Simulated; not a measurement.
# C_Ca in CaO (Fm-3m): charge-transition levels and formation energies

Aim: at which Fermi levels does C_Ca in CaO (Fm-3m) change its charge? The model is a cell of 54 host atoms with 1 Ca taken out and 1 C put in.

Method: place-levels on r2SCAN runs: charge-transition levels and formation energies with image-charge correction and potential alignment at the atomic sites; PAW set soft_1.

### 1. The structure

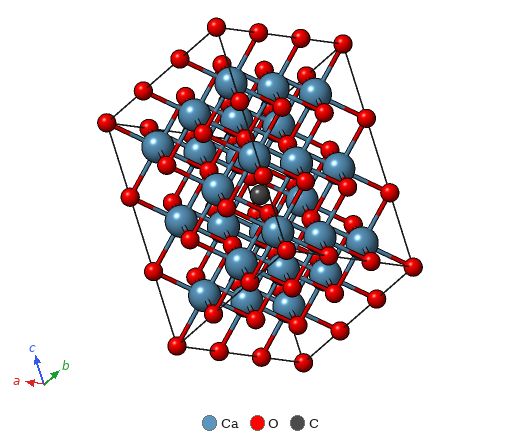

The cell as given, from a free direction (calcium blue, oxygen red, carbon dark grey). Bonds to atoms that aren't drawn are left out. Some periodic images of atoms are drawn too.

The cell holds 54 atoms: 26 Ca, 27 O and 1 C. Its edges and angles: a = 10.173 Å, b = 10.173 Å, c = 10.173 Å, α = 60.0°, β = 60.0°, γ = 60.0°. It derives from CaO (space group Fm-3m). Nearest the centre at fractional (0.667, 0.667, 0.333): C51 at 0.00 Å, O28 at 2.40 Å, O44 at 2.40 Å, O32 at 2.40 Å, O34 at 2.40 Å, O46 at 2.40 Å, O50 at 2.40 Å, Ca21 at 3.39 Å.

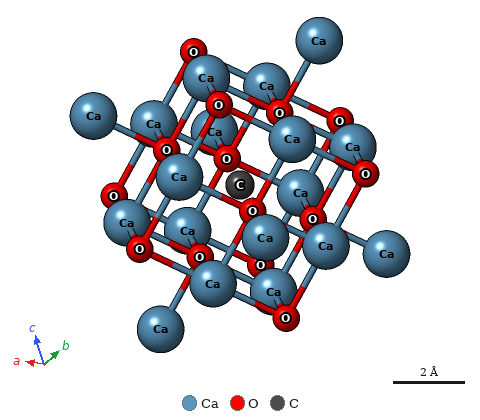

The atoms within 5 Å of the centre.

Coordinates:

```xyz
54
Lattice="0.0000 7.1931 7.1931 7.1931 0.0000 7.1931 7.1931 7.1931 0.0000" Properties=species:S:1:pos:R:3 pbc="T T T"
Ca    0.0000    0.0000    0.0000
O     2.3977    2.3977    2.3977
Ca    2.3977    2.3977    0.0000
O     4.7954    4.7954    2.3977
Ca    4.7954    4.7954    0.0000
O     7.1931    7.1931    2.3977
Ca    2.3977    0.0000    2.3977
O     4.7954    2.3977    4.7954
Ca    4.7954    2.3977    2.3977
O     7.1931    4.7954    4.7954
Ca    7.1931    4.7954    2.3977
O     9.5908    7.1931    4.7954
Ca    4.7954    0.0000    4.7954
O     7.1931    2.3977    7.1931
Ca    7.1931    2.3977    4.7954
O     9.5908    4.7954    7.1931
Ca    9.5908    4.7954    4.7954
O    11.9885    7.1931    7.1931
Ca    0.0000    2.3977    2.3977
O     2.3977    4.7954    4.7954
Ca    2.3977    4.7954    2.3977
O     4.7954    7.1931    4.7954
Ca    4.7954    7.1931    2.3977
O     7.1931    9.5908    4.7954
Ca    2.3977    2.3977    4.7954
O     4.7954    4.7954    7.1931
Ca    4.7954    4.7954    4.7954
O     7.1931    7.1931    7.1931
Ca    7.1931    7.1931    4.7954
O     9.5908    9.5908    7.1931
Ca    4.7954    2.3977    7.1931
O     7.1931    4.7954    9.5908
Ca    7.1931    4.7954    7.1931
O     9.5908    7.1931    9.5908
Ca    9.5908    7.1931    7.1931
O    11.9885    9.5908    9.5908
Ca    0.0000    4.7954    4.7954
O     2.3977    7.1931    7.1931
Ca    2.3977    7.1931    4.7954
O     4.7954    9.5908    7.1931
Ca    4.7954    9.5908    4.7954
O     7.1931   11.9885    7.1931
Ca    2.3977    4.7954    7.1931
O     4.7954    7.1931    9.5908
Ca    4.7954    7.1931    7.1931
O     7.1931    9.5908    9.5908
Ca    7.1931    9.5908    7.1931
O     9.5908   11.9885    9.5908
Ca    4.7954    4.7954    9.5908
O     7.1931    7.1931   11.9885
C     7.1931    7.1931    9.5908
O     9.5908    9.5908   11.9885
Ca    9.5908    9.5908    9.5908
O    11.9885   11.9885   11.9885
```

The host's dielectric constants go in as inputs: 3.85 for the electrons alone, 16.67 with the ions, computed on the host (DFPT, PBEsol, on the r2SCAN cell), and a cell off the functional's own equilibrium shifts the ionic part.

The cell's shortest repeat is 10.2 Å.

### 2. Charge states

Levels follow from differences of total energies between charge states, each relaxed by itself.

Random displacements of about 0.05 Å break the site symmetry at the start, so that the relaxation can reach a distorted minimum if there is one. Forces are taken at one point at (¼, ¼, ¼). The cell holds 1 electron more than the neutral one, with a uniform background that keeps it neutral on the whole. The electron count is odd, so at least one spin is unpaired; this run locks the moment at 1 μB.

The sampling was tested on the host first: at the k-points planned (1x1x1 shifted 0.25 0.25 0.25) its energy lies 0.005 eV an atom from the dense-mesh value, under the bound of 0.02 eV set for this test; that bounds the host's error, not the defect's.

One of the inputs; charge, spin and start change from state to state.

Contents of qm1_M1.relax/input.yaml:

```yaml
crystal:
  lattice:
    - [0.0, 2.39769239, 2.39769239]
    - [2.39769239, 0.0, 2.39769239]
    - [2.39769239, 2.39769239, 0.0]
  atoms:
    - { symbol: Ca, position: [0.0, 0.0, 0.0] }
    - { symbol: O, position: [0.5, 0.5, 0.5] }
  supercell: [3, 3, 3]
  defects: [{ substitution: { at: 50, symbol: C } }]
total_charge: -1
basis:
  ecutwfc: 500
  xc_grid: 2
hamiltonian:
  xc: r2scan
  pseudopotentials: { kind: paw, paw: { folder: soft_1 } }
kpoints:
  mp_grid: { grid: [1, 1, 1], shift: [0.25, 0.25, 0.25] }
magnetization:
  spin_polarized: true
  initial_magnetization: 1
  spin_locking: { lock_magnetization: hard }
scf:
  occupations: { method: fixed }
  max_iter: 80
output:
  forces: true
  charged_corrections: { epsilon: 3.85, static_epsilon: 16.67 }
relax:
  f_tol: 0.02
  max_steps: 80
  random_displacement: { amplitude: 0.05, seed: 5726 }
checkpoint:
  write: "../qm1_M1.relax.run"
  compress: false
  write_wavefunctions: true
  write_every: 100000
```

Run with:

```bash
dft run input.yaml --threads 4 --pin off --max-ram 15073MiB --backend cpu --events-out ev --progress --plain --runs-dir out
```

Defect states can disperse in a cell of this size, so the energy is taken again at a 2×2×2 shifted mesh, on the relaxed structure.

The run of this state that the levels use, under r2SCAN:

Contents of qm1_M1.point/input.yaml:

```yaml
crystal:
  checkpoint: "../qm1_M1.relax.run"
  host: checkpoint
total_charge: -1
basis:
  ecutwfc: 500
  xc_grid: 2
hamiltonian:
  xc: r2scan
  pseudopotentials: { kind: paw, paw: { folder: soft_1 } }
kpoints:
  mp_grid: { grid: [2, 2, 2], shift: [0.5, 0.5, 0.5] }
magnetization:
  spin_polarized: true
  initial_magnetization: 1
  spin_locking: { lock_magnetization: hard }
scf:
  occupations: { method: fermi_dirac, width: 0.01 }
  max_iter: 80
output:
  forces: true
  eigenvalues: true
  charged_corrections:
    epsilon: 3.85
    static_epsilon: 16.67
    defect_position: [0.666667, 0.666667, 0.333333]
  eigenstates: { localisation: true }
  populations: true
  efg: {}
checkpoint:
  read: "../qm1_M1.relax.run"
  write: "../qm1_M1.point.run"
  compress: false
  write_wavefunctions: false
  write_every: 100000
```

Relaxations under r2SCAN at one point at (¼, ¼, ¼); times on 4 threads of Arm Neoverse V1, shared host:

```
charge  moment (μB)  occupations        outcome  steps  largest displacement against the far atoms (Å)     time
    −1            1        fixed      converged     16                                            1.25   10 min
     0            0        fixed      converged     13                                            0.63  3.5 min
    +1            1        fixed      converged     14                                            0.81   10 min
    +2            0        fixed  not converged      -                                               -     81 s
    +2            0  fermi-dirac      converged     18                                            1.13  5.9 min
    +2            2        fixed      converged     18                                            0.80   13 min
```

Single points under r2SCAN at a 2×2×2 shifted mesh; times on 4 threads of Arm Neoverse V1, shared host:

```
charge  moment (μB)  occupations    outcome     time
    −1            1  fermi-dirac  converged  5.1 min
     0            0  fermi-dirac  converged  1.8 min
    +1            1  fermi-dirac  converged  4.2 min
    +2            0  fermi-dirac  converged  1.8 min
    +2            2  fermi-dirac  converged  4.4 min
```

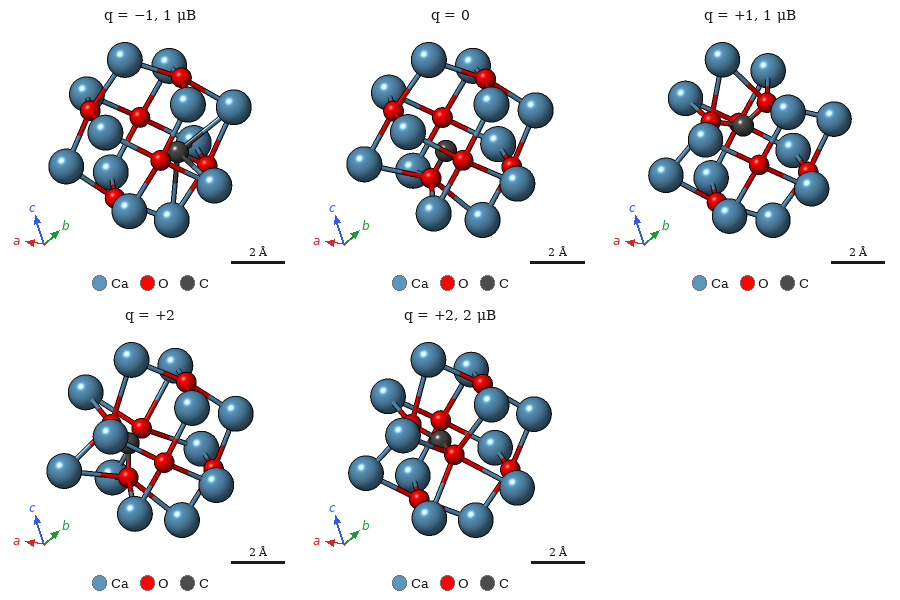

The structures near the centre after relaxation with r2SCAN, by charge.

Distances (Å) from C51 to the nearest atoms after relaxation with r2SCAN:

```
charge  moment (μB)      1.       2.       3.       4.       5.       6.
    −1            1  O 1.27  Ca 2.71  Ca 2.72  Ca 2.80  Ca 2.81   O 2.85
     0            0  O 1.20   O 2.60   O 2.61   O 2.62   O 2.62  Ca 3.13
    +1            1  O 1.27   O 1.27   O 2.66   O 2.68  Ca 2.82  Ca 3.14
    +2            0  O 1.30   O 1.30   O 1.30  Ca 2.75  Ca 2.75  Ca 2.76
    +2            2  O 1.27   O 1.27   O 2.66   O 2.69  Ca 2.82  Ca 3.14
```

### 3. Placing the levels, r2SCAN

A charged cell interacts with its images and the background, and its potential has another zero than the host's. place-levels removes the first by a point-charge model, screened by the static dielectric constant since the ions have relaxed around the charge, and the second by comparing potentials at atoms far from the defect.

The host is a run of the defect-free crystal in the same cutoffs, grids and k-points, so that basis and sampling errors cancel in part in the differences. The host is run in a cell of 2 atoms on a matching mesh. Its band edges are searched through the zone by a band path, so the gap is smaller than, or equal to, that on the mesh. Chemical potentials are energies per atom of Ca (fcc) and C (diamond), run with the same functional and cutoff. Carbon is taken as diamond, which semilocal functionals can put about 0.1 eV an atom over graphite.

Contents of levels.point.yaml:

```yaml
host:
  run: host.point.run
states: [qm1_M1.point.run, q0.point.run, qp1_M1.point.run, qp2.point.run, qp2_M2.point.run]
geometry_from:
  qm1_M1.point.run: qm1_M1.relax.run
  q0.point.run: q0.relax.run
  qp1_M1.point.run: qp1_M1.relax.run
  qp2.point.run: qp2.relax_smeared.run
  qp2_M2.point.run: qp2_M2.relax.run
chemical_potentials:
  Ca:
    energy: -1821.671293
    dataset: <sha256 of the dataset>
  C:
    energy: -251.553391
    dataset: "<sha256 of the dataset>"
epsilon: 3.85
static_epsilon: 16.67
vertical:
  - { from: qm1_M1.point.run, to: qm1_M1.point_neutral.run }
  - { from: qp1_M1.point.run, to: qp1_M1.point_neutral.run }
  - { from: qp2.point.run, to: qp2.point_neutral.run }
  - { from: qp2_M2.point.run, to: qp2_M2.point_neutral.run }
```

Run with:

```bash
dft place-levels levels.point.yaml -- --threads 4 --pin off --max-ram 15073MiB
```

Numbers of over 12 decimals in the logs are rounded to 6 here.

Output:

```text
[... repeated set-up lines and file paths are left out, and long positions are rounded to six places ...]
(+2/+1) 3.335 eV above the valence edge, 0.862 eV under the conduction edge; not on the lower envelope
(+1/0) 1.950 eV above the valence edge, 2.247 eV under the conduction edge; not on the lower envelope
(0/-1) 2.975 eV above the valence edge, 1.222 eV under the conduction edge
(+2/0) 2.643 eV above the valence edge, 1.555 eV under the conduction edge: charges between them are lowest nowhere
formation energy of charge +2: +3.632 eV with the Fermi level at the valence edge
formation energy of charge +1: +6.967 eV with the Fermi level at the valence edge
formation energy of charge 0: +8.917 eV with the Fermi level at the valence edge
formation energy of charge -1: +11.892 eV with the Fermi level at the valence edge
vertical -1 to 0: no energy, since no alignment is typed
[...]
of states[0] (qm1_M1.point.run): its alignment with the host at atomic sites is doubtful: the cell is too small to show whether the defect's potential has decayed: take a larger one; stability_check_not_made
  of states[4] (qp2_M2.point.run): it parts from the run at its places by a charge that spreads by about 1.8 Å along one vector (1.4 Å or more is wide), by its potential at epsilon 3.85, taken for that of held ions (one typed too small widens it), where the [...]
  of vertical[0].from (qm1_M1.point.run): stability_check_not_made
  of vertical[1].from (qp1_M1.point.run): stability_check_not_made
  of vertical[2].from (qp2.point.run): it parts from the run at its places by a charge that spreads by about 2.7 Å along one vector (1.4 Å or more is wide), by its potential at epsilon 3.85, taken for that of held ions (one typed too small widens it), where [...]
  vertical[2].to (qp2.point_neutral.run): levels filled in part (TS 0.003 eV): its energy is of no whole electron's
  vertical[3].from (qp2_M2.point.run): levels filled in part (TS 0.005 eV): its energy is of no whole electron's
  of vertical[3].from (qp2_M2.point.run): its moments are held at its close (magnetization.spin_locking), by a field of 0.183 eV a Bohr magneton, and its energy and levels are of the state that this holds: a run that lets them go can end lower; [...]
```

Run time: 0.6 s. Hardware: 4 threads of Arm Neoverse V1, shared host.

Levels between the charges placed, in eV above the valence top:

```
        gap (eV)  (+2/+1)  (+1/0)  (0/−1)
r2SCAN      4.20     3.34    1.95    2.97
```

Corrections by state:

```
charge  moment (μB)  image terms and alignment (eV)  band filling (eV)  ε used  over the lowest of its charge, as the program ranks them, band filling apart (eV)
    +2          0.0                           0.081                  -   16.67                                                                              0.000
    +1          1.0                          -0.096                  -   16.67                                                                              0.000
     0          0.0                           0.000                  -       -                                                                              0.000
    −1          1.0                           0.401                  -   16.67                                                                              0.000
    +2          2.0                          -0.033                  -   16.67                                                                              3.643
```

The charged structures listed were also run neutral, and place-levels reads from each pair, by the potential or the spins, how wide the charge is by which they differ; that can be the carrier of either run.

```
charge  rms radius (Å)  spread where it is widest against the cell (Å)  wide from (Å)  reading
    +2             4.4                                            2.73           1.44     wide
    +1             1.2                                            0.82           1.44   narrow
    −1             1.8                                            1.05           1.44   narrow
```

The neutral runs of these pairs need not share the spin of the lowest neutral state, and very wide values only mean spread over the cell.

From the program's caveats on the states, each cut to its opening words:

- charge +2: it parts from the run at its places by a charge that spreads by about 2.7 Å along one vector (1.4 Å or more is wide), by its potential at epsilon 3.85, taken [...]
- charge +2, +1 (1 μB), 0, −1 (1 μB), +2 (2 μB): its alignment with the host at atomic sites is doubtful: the cell is too small to show whether the defect's potential has decayed: take a larger one
- charge +1 (1 μB), −1 (1 μB), +2 (2 μB): flagged: stability check not made
- charge +2 (2 μB): it parts from the run at its places by a charge that spreads by about 1.8 Å along one vector (1.4 Å or more is wide), by its potential at epsilon 3.85, taken [...]
- charge +2 (2 μB): its moments are held at its close (magnetization.spin_locking), by a field of 0.183 eV a Bohr magneton, and its energy and levels are of the state that this [...]

The host's formation energy from the elements is -3.216 eV per atom; it sets how far the chemical potentials can move.

Limit set by the element alone; other compounds of these elements are not counted. Chemical potentials from the elements' reference states: Ca 0.00 eV, O -6.43 eV, C 0.00 eV. Formation energy by charge state (Ca-rich; gap 4.20 eV):

```
charge  at valence top (eV)  at conduction bottom (eV)  correction included (eV)
    +2                 3.63                      12.03                      0.08
    +1                 6.97                      11.16                     -0.10
     0                 8.92                       8.92                      0.00
    −1                11.89                       7.69                      0.40
```

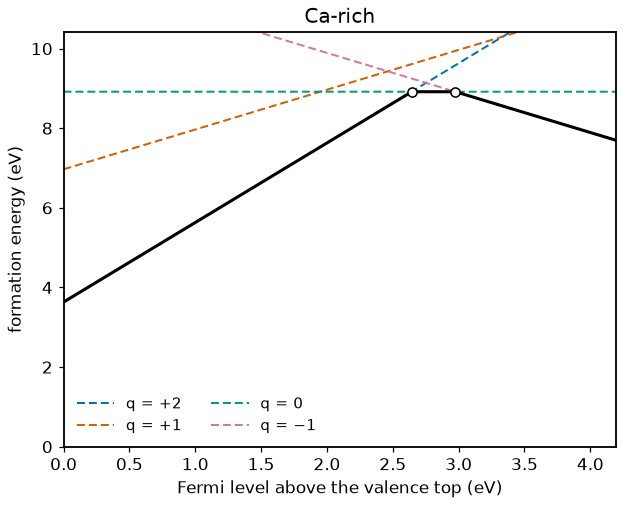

Formation energy against Fermi level; the thick line follows the lowest charge state and circles mark the transition levels.

Limit set by the element alone; other compounds of these elements are not counted. Chemical potentials from the elements' reference states: O 0.00 eV, Ca -6.43 eV, C 0.00 eV. Formation energy by charge state (O-rich; gap 4.20 eV):

```
charge  at valence top (eV)  at conduction bottom (eV)  correction included (eV)
    +2                -2.80                       5.59                      0.08
    +1                 0.53                       4.73                     -0.10
     0                 2.48                       2.48                      0.00
    −1                 5.46                       1.26                      0.40
```

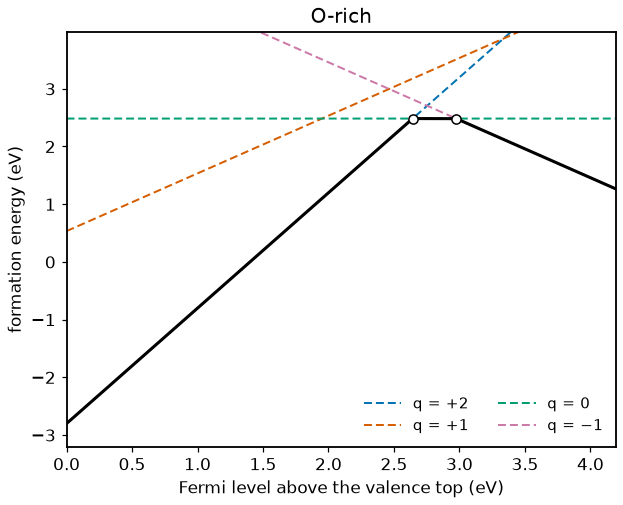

Formation energy against Fermi level; the thick line follows the lowest charge state and circles mark the transition levels.

### 4. What came out

```json
{
  "gap of the host": "4.20 eV (r2SCAN)",
  "level (plus 2/plus 1)": "3.34 eV above the valence top, not a change between lowest states",
  "level (plus 1/0)": "1.95 eV above the valence top, not a change between lowest states",
  "level (0/minus 1)": "2.97 eV above the valence top",
  "level (plus 2/0)": "2.64 eV above the valence top",
  "lowest of the charges placed, just above the valence top (0.02 eV)": "+2",
  "lowest of the charges placed, just below the conduction bottom (0.02 eV)": "−1",
  "lowest formation energy at mid-gap of the charges run, Ca-rich": "7.83 eV",
  "lowest formation energy at mid-gap of the charges run, O-rich": "1.40 eV"
}
```

What this shows: Of the charges placed (−1, 0, +1 and +2), the lowest changes at 2.64 eV (+2/0) and 2.97 eV (0/−1) above the valence top, in a gap of 4.20 eV. (+2/0) passes over charge +1, which lies 0.69 eV above the two there; a lower structure or spin state of it, if missed, would change that. Charges above +2 and below −1 were not placed, so these runs say nothing of levels that involve them. States placed: +2 at 0 μB and 2 μB; +1 at 1 μB; 0 at 0 μB; −1 at 1 μB. Other spin states or structures, where not listed, weren't placed. At charge −1, +1 and +2 the atom put in ends up to 1.2 Å from its starting place, so the name tells the start alone and the levels can join different sites. C is taken at its element; compounds, which aren't counted here, bound the chemical potentials and would shift these formation energies. The program doubts the alignment of potentials for at least one state, a sign that the cell is small. Limits: r2SCAN makes the gap too small and tends to spread out bound carriers; where a gas molecule sets a chemical potential or the host's formation energy, its binding is uncorrected.

[Logs are printed without paths, hosts, clocks, repeated set-up lines and the standing remarks that a program may print on its own settings, such as how far it seeks lower states.]

[Hosts, paths, dates, database ids (printed as entryN), source tags and the programs' standing remarks are cut or masked in the printed files.]

[Where a table of states has a column of steps, it counts the stored structures, which are thinned; the runs took as many ionic steps or more.]

[A defect's name tells the site on which it was built; relaxed atoms can leave that site.]

[For some hosts the program warned that the k-mesh of the response run may be too coarse for force constants and the static dielectric constant; such warnings are not shown here.]
